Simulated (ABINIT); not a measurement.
## Sn: phonons q calculation (part 1 of 2)

System: Sn (P-1, 1 atom in the cell).
Method: Kohn-Sham DFT of a periodic cell, LDA, JTH PAW LDA v2.0 sp, no spin polarisation (ABINIT 10.8.3).

The structure derives from a Materials Project entry.

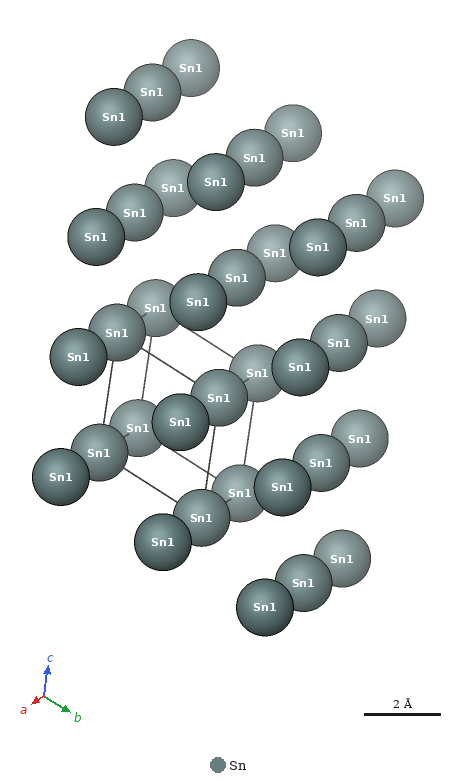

The structure as given in the input (spheres-only view of the reduced cell, repeated 2 × 2 × 3, seen slightly off an axis; atoms are numbered from 1 in the order of the input). An atom can appear more than once, as a periodic image.

The input:
```
ndtset 2

pp_dirpath "./"
pseudos "Sn.LDA_PW-JTH_sp.xml"

acell 3.2169091803 3.1583178201 3.2884315273 Angstrom
rprim
    -0.5082085127     0.5356530581     0.6743885445
     0.5206924172    -0.5265293598     0.6720463079
     0.5370975297     0.5449474271    -0.6438622098
ntypat 1
znucl 50
natom 1
typat 1
chkprim 0
chksymtnons 0
tolsym 1.0e-6
xred
            0.0            0.0            0.0

ecut 15.0
pawecutdg 30.0
ecutsm 0.5

ngkpt 12 10 12
nshiftk 1
shiftk 0.0 0.0 0.0

ixc 7

nband 10
occopt 3
tsmear 0.1 eV

nstep 80

prteig 0
prtebands 0
prtwf 0
prtden 0
prtpot 0

kptopt1 1
tolvrs1 1.0e-11
prtwf1 1
tolwfr1 1.0e-14
nbdbuf1 4
nline1 6

rfphon2 1
rfatpol2 1 1
rfdir2 1 1 1
getwfk2 1
kptopt2 3
nqpt2 1
qpt2 1/2 0.0 -1/2
tolvrs2 1.0e-8
```

Run on 1 thread of Intel Xeon (Granite Rapids), 96 GiB of memory available, shared host.

Command:
```bash
abinit run.abi > log 2>&1
```

Output:
```
.Version 10.8.3 of ABINIT
 DATASET    1 : space group P-1 (#  2); Bravais aP (primitive triclinic)
================================================================================
 Values of the parameters that define the memory need for DATASET  1.
     intxc =       0    ionmov =       0      iscf =      17    lmnmax =      13
     lnmax =       5     mgfft =      24  mpssoang =       3    mqgrid =    3001
     natom =       1  nloc_mem =       2    nspden =       1   nspinor =       1
    nsppol =       1      nsym =       2    n1xccc =       1    ntypat =       1
    occopt =       3   xclevel =       1
       mpw =         492          nfft =       13824          nkpt =         724
 PAW method is used; the additional fine FFT grid is defined by:
   mgfftf=        32    nfftf =     28800
================================================================================
================================================================================

 DATASET    2 : space group P-1 (#  2); Bravais aP (primitive triclinic)
================================================================================
 Values of the parameters that define the memory need for DATASET  2 (RF).
     intxc =       0      iscf =       7    lmnmax =      13     lnmax =       5
     mgfft =      24  mpssoang =       3    mqgrid =    3001     natom =       1
  nloc_mem =       2    nspden =       1   nspinor =       1    nsppol =       1
      nsym =       2    n1xccc =       1    ntypat =       1    occopt =       3
   xclevel =       1
      nfft =       13824          nkpt =        1440
================================================================================
================================================================================

--------------------------------------------------------------------------------
------------- Echo of variables that govern the present computation ------------
--------------------------------------------------------------------------------
 -outvars: echo values of preprocessed input variables --------
            acell      6.0790773227E+00  5.9683556986E+00  6.2142349704E+00 Bohr
              amu      1.18710000E+02
          chkprim           0
      chksymtnons           0
             ecut      1.50000000E+01 Hartree
           ecutsm      5.00000000E-01 Hartree
           getwfk1          0
           getwfk2          1
             iscf1         17
             iscf2          7
                       outvar_i_n : Printing only first  50 k-points.
              ixc           7
           jdtset        1    2
                       outvar_i_n : Printing only first  50 k-points.
           kptopt1          1
           kptopt2          3
         kptrlatt       12    0    0      0   10    0      0    0   12
          kptrlen      5.96835570E+01
            natom           1
            nband1         10
            nband2         10
           nbdbuf1          4
           nbdbuf2          2
           ndtset           2
            ngfft          24      24      24
          ngfftdg1         30      30      32
          ngfftdg2         32      30      32
             nkpt1        724
             nkpt2       1440
            nline1          6
            nline2          4
             nqpt1          0
             nqpt2          1
            nstep          80
             nsym           2
           ntypat           1
                       prtocc : prtvol=0, do not print more k-points.
                       prtocc : prtvol=0, do not print more k-points.
           occopt           3
        optdriver1          0
        optdriver2          1
        pawecutdg      3.00000000E+01 Hartree
           prtden           0
        prtebands           0
           prteig           0
            prtwf1          1
            prtwf2          0
              qpt1     0.00000000E+00  0.00000000E+00  0.00000000E+00
              qpt2     5.00000000E-01  0.00000000E+00 -5.00000000E-01
           rfphon1          0
           rfphon2          1
            rprim     -5.0820851270E-01  5.3565305810E-01  6.7438854450E-01
                       5.2069241720E-01 -5.2652935980E-01  6.7204630790E-01
                       5.3709752970E-01  5.4494742710E-01 -6.4386220980E-01
          spgroup           2
           tolsym      1.00000000E-06
           tolvrs1     1.00000000E-11
           tolvrs2     1.00000000E-08
           tolwfr1     1.00000000E-14
           tolwfr2     0.00000000E+00
           tsmear      3.67493222E-03 Hartree
            typat      1
           useylm           1
                       outvars : Printing only first  50 k-points.
            znucl       50.00000

================================================================================

 chkinp: Checking input parameters for consistency, jdtset=   1.

 chkinp: Checking input parameters for consistency, jdtset=   2.

================================================================================
== DATASET  1 ==================================================================

--- !DatasetInfo
iteration_state: {dtset: 1, }
dimensions: {natom: 1, nkpt: 724, mband: 10, nsppol: 1, nspinor: 1, nspden: 1, mpw: 492, }
cutoff_energies: {ecut:  15.0, pawecutdg:  30.0, }
electrons: {nelect:   4.00000000E+00, charge:   0.00000000E+00, occopt:   3.00000000E+00, tsmear:   3.67493222E-03, }
meta: {optdriver: 0, ionmov: 0, optcell: 0, iscf: 17, paral_kgb: 0, }
...

 Exchange-correlation functional for the present dataset will be:
  LDA: Perdew-Wang 92 LSD fit to Ceperley-Alder data - ixc=7
  J.P.Perdew and Y.Wang, PRB 45, 13244 (1992)

 Real(R)+Recip(G) space primitive vectors, cartesian coordinates (Bohr,Bohr^-1):
 R(1)= -3.0894388  3.2562764  4.0996601  G(1)= -0.0058234  0.1489603  0.1212181
 R(2)=  3.1076776 -3.1425145  4.0110114  G(2)=  0.1552508 -0.0076267  0.1230522
 R(3)=  3.3376503  3.3864314 -4.0011111  G(3)=  0.1496680  0.1449837 -0.0023701
 Unit cell volume ucvol=  1.7334499E+02 bohr^3
 Angles (23,13,12)=  1.16102186E+02  1.14536200E+02  9.53613692E+01 degrees

 Coarse grid specifications (used for wave-functions):

 getcut: wavevector=  0.0000  0.0000  0.0000  ngfft=  24  24  24
         ecut(hartree)=     15.000   => boxcut(ratio)=   2.21536

 getcut : COMMENT -
  Note that boxcut > 2.2 ; recall that boxcut=Gcut(box)/Gcut(sphere) = 2
  is sufficient for exact treatment of convolution.
  Such a large boxcut is a waste : you could raise ecut
  e.g. ecut=   18.404356 Hartrees makes boxcut=2

 Fine grid specifications (used for densities):

 getcut: wavevector=  0.0000  0.0000  0.0000  ngfft=  30  30  32
         ecut(hartree)=     30.000   => boxcut(ratio)=   2.00334

--- Pseudopotential description ------------------------------------------------
- pspini: atom type   1  psp file is ./Sn.LDA_PW-JTH_sp.xml
 Pseudopotential format is: paw10
 basis_size (lnmax)=  5 (lmn_size= 13), orbitals=   0   0   1   1   2
 Spheres core radius: rc_sph= 2.70161971
 Shapefunction is SIN type: shapef(r)=[sin(pi*r/rshp)/(pi*r/rshp)]**2
 Radius for shape functions =  2.11181860
 Compensation charge density is not taken into account in XC energy/potential

   1.06948979E+02                                ecore*ucvol(ha*bohr**3)
--------------------------------------------------------------------------------

================================================================================

--- !BeginCycle
iteration_state: {dtset: 1, }
solver: {iscf: 17, nstep: 80, nline: 6, wfoptalg: 10, }
tolerances: {tolwfr: 1.00E-14, tolvrs: 1.00E-11, }
...

     iter   Etot(hartree)      deltaE(h)  residm     nres2
 ETOT  1  -3.6395963560277    -3.640E+00 4.776E-01 7.937E-02
 ETOT  2  -3.6765662942551    -3.697E-02 1.108E-04 4.205E-03
 ETOT  3  -3.6764697978175     9.650E-05 1.006E-07 6.566E-04
 ETOT  4  -3.6764628437362     6.954E-06 1.395E-08 1.581E-05
 ETOT  5  -3.6764624809063     3.628E-07 1.122E-08 4.136E-07
 ETOT  6  -3.6764624049046     7.600E-08 4.920E-10 5.040E-09
 ETOT  7  -3.6764624050449    -1.404E-10 9.785E-13 8.176E-10
 ETOT  8  -3.6764624049461     9.880E-11 7.604E-13 2.766E-11
 ETOT  9  -3.6764624049451     9.974E-13 9.999E-15 1.518E-12

 At SCF step    9  max residual=  1.00E-14 < tolwfr=  1.00E-14 AND nres2   =  1.52E-12 < tolvrs=  1.00E-11 =>converged.

 Cartesian components of stress tensor (hartree/bohr^3)
  sigma(1 1)= -2.87495208E-05  sigma(3 2)=  3.46243837E-05
  sigma(2 2)= -3.68215655E-08  sigma(3 1)= -8.55392460E-06
  sigma(3 3)= -1.38171506E-05  sigma(2 1)=  1.36750990E-05

--- !ResultsGS
iteration_state: {dtset: 1, }
comment   : Summary of ground state results
lattice_vectors:
- [ -3.0894388,   3.2562764,   4.0996601, ]
- [  3.1076776,  -3.1425145,   4.0110114, ]
- [  3.3376503,   3.3864314,  -4.0011111, ]
lattice_lengths: [   6.07908,    5.96836,    6.21423, ]
lattice_angles: [116.102, 114.536,  95.361, ] # degrees, (23, 13, 12)
lattice_volume:   1.7334499E+02
convergence: {deltae:  9.974E-13, res2:  1.518E-12, residm:  9.999E-15, diffor: null, }
etotal    :  -3.67646240E+00
entropy   :   0.00000000E+00
fermie    :   9.65543513E-02
cartesian_stress_tensor: # hartree/bohr^3
- [ -2.87495208E-05,   1.36750990E-05,  -8.55392460E-06, ]
- [  1.36750990E-05,  -3.68215655E-08,   3.46243837E-05, ]
- [ -8.55392460E-06,   3.46243837E-05,  -1.38171506E-05, ]
pressure_GPa:   4.1781E-01
xred      :
- [  0.0000E+00,   0.0000E+00,   0.0000E+00, Sn]
cartesian_forces: # hartree/bohr
- [ -0.00000000E+00,  -0.00000000E+00,  -0.00000000E+00, ]
force_length_stats: {min:   0.00000000E+00, max:   0.00000000E+00, mean:   0.00000000E+00, }
...

 Integrated electronic density in atomic spheres:
 ------------------------------------------------
 Atom  Sphere_radius  Integrated_density
    1        2.70162          2.41961180

================================================================================

 ----iterations are completed or convergence reached----

 Mean square residual over all n,k,spin=   52.483E-16; max=  99.992E-16
 reduced coordinates (array xred) for    1 atoms
       0.000000000000      0.000000000000      0.000000000000
 rms dE/dt=  0.0000E+00; max dE/dt=  0.0000E+00; dE/dt below (all hartree)
    1       0.000000000000      0.000000000000      0.000000000000

 cartesian coordinates (angstrom) at end:
    1      0.00000000000000     0.00000000000000     0.00000000000000

 cartesian forces (hartree/bohr) at end:
    1     -0.00000000000000    -0.00000000000000    -0.00000000000000
 frms,max,avg= 0.0000000E+00 0.0000000E+00   0.000E+00  0.000E+00  0.000E+00 h/b
```

The ABINIT run behind this took 5.9 min (wall time) on one thread of Intel Xeon 6975P-C (Granite Rapids). The machine was shared with other jobs, which can slow a run.
